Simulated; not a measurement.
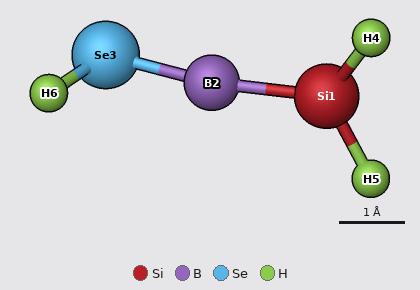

Fig. 1: The structure (ball-and-stick view, seen at a tilt; atoms are numbered from 1 in the order of the input). Bond lengths as drawn: B–Se 1.85 Å, B–Si 1.82 Å, H–Se 1.48 Å and H–Si 1.48 Å.

Run report: BSiH3Se, single-point calculation

The run: single-point calculation of BSiH3Se. Method and program: RKS wB97M-V/def2-TZVPP.

The geometry comes from this level: PBE0-D4/def2-TZVP.

The input:
```yaml
crystal:
  periodic: [false, false, false]
  atoms:
    - {symbol: Si, position_ang: [0.181545, -0.345662, -1.305668]}
    - {symbol: B, position_ang: [-0.019006, -0.064079, 0.483945]}
    - {symbol: Se, position_ang: [-0.110419, -0.231573, 2.324160]}
    - {symbol: H, position_ang: [-0.997595, -0.564839, -2.169892]}
    - {symbol: H, position_ang: [1.430243, 0.044945, -1.993763]}
    - {symbol: H, position_ang: [-0.484766, 1.161208, 2.661219]}
basis:
  gaussian: {orbitals: def2-TZVPP}
hamiltonian: {xc: {name: wB97M-V}}
```

Run as:
```bash
dft run in.yaml --threads 2 --pin off --events-out ev --progress --plain --max-ram 4352MiB
```

What the program printed:
```
Functional definition: wB97M-V
  name "wB97M-V"
  cite "Mardirossian & Head-Gordon, J. Chem. Phys. 144, 214110 (2016) doi:10.1063/1.4952647"
  cite "Becke, J. Chem. Phys. 107, 8554 (1997) doi:10.1063/1.475007"
  cite "Vydrov & Van Voorhis, J. Chem. Phys. 133, 244103 (2010) doi:10.1063/1.3521275"
  # Of w^i u^j: cxij and so on, Table III.
  parameter omega = 0.3/bohr
  parameter cx = 0.15
  parameter cx01 = 1.007
  parameter cx10 = 0.259
  parameter css00 = 0.443
  parameter css04 = -1.437
  parameter css10 = -4.535
  parameter css20 = -3.390
  parameter css43 = 4.278
  parameter cos00 = 1.000
  parameter cos10 = 1.358
  parameter cos20 = 2.924
  parameter cos21 = -8.812
  parameter cos60 = -1.390
  parameter cos61 = 9.142
  parameter b = 6.0
  parameter c = 0.01
  gx(w, u) = 1 - cx + cx01*u + cx10*w
  gss(w, u) = css00 + css04*u^4 + css10*w + css20*w^2 + css43*w^4*u^3
  gos(w, u) = cos00 + cos10*w + (cos20 + cos21*u)*w^2 + (cos60 + cos61*u)*w^6
  exchange = spin_sum(e_x_unif_sr(omega)*gx(b97_w, b97_u_x)) + cx*exact_x_sr(omega) + exact_x_lr(omega)
  correlation = spin_sum(e_c_pw_mod_same_spin*gss(b97_w, b97_u_same))
      + integral(e_c_pw_mod_opposite_spin*gos(b97_w_opposite, b97_u_opposite)) + vv10(b, c)
1032 factors; their error is unknown
221 factors; integrals over basis functions are off by at most 1.1e-5 eV
mean field evaluation 1: about -73944.9246 eV, gradient 1.5e1 eV
mean field evaluation 2: about -73945.4369 eV, gradient 1.0e1 eV
mean field evaluation 4: about -73945.6975 eV, gradient 7.8e-1 eV
mean field evaluation 8: about -73945.9434 eV, gradient 9.7e-2 eV
mean field evaluation 16: about -73945.9434 eV, gradient 2.7e-5 eV
mean field -73945.94343051 eV, -2717.4632987107 hartree, gradient 2.7e-5 eV, S^2 0.000000; 0 other end points of the search recorded, 0 dependent functions left out
reference -73945.94347666 eV, -2717.4633004067 hartree; 28, 28 occupied and 135, 135 virtual orbitals, 1032 factors
Total energy: -73945.94347666 eV, -2717.4633004067 hartree
```

Key numbers:

| quantity | value |
| --- | --- |
| outcome | converged |
| total energy | −73945.9435 eV |
| SCF solution under orbital rotations | stable |
| hardware | 2 threads of Arm Neoverse V2, 23 GiB of memory available, shared host |
| wall time | 8 s (CPU time 16 s) |
| peak memory | 0.44 GiB |
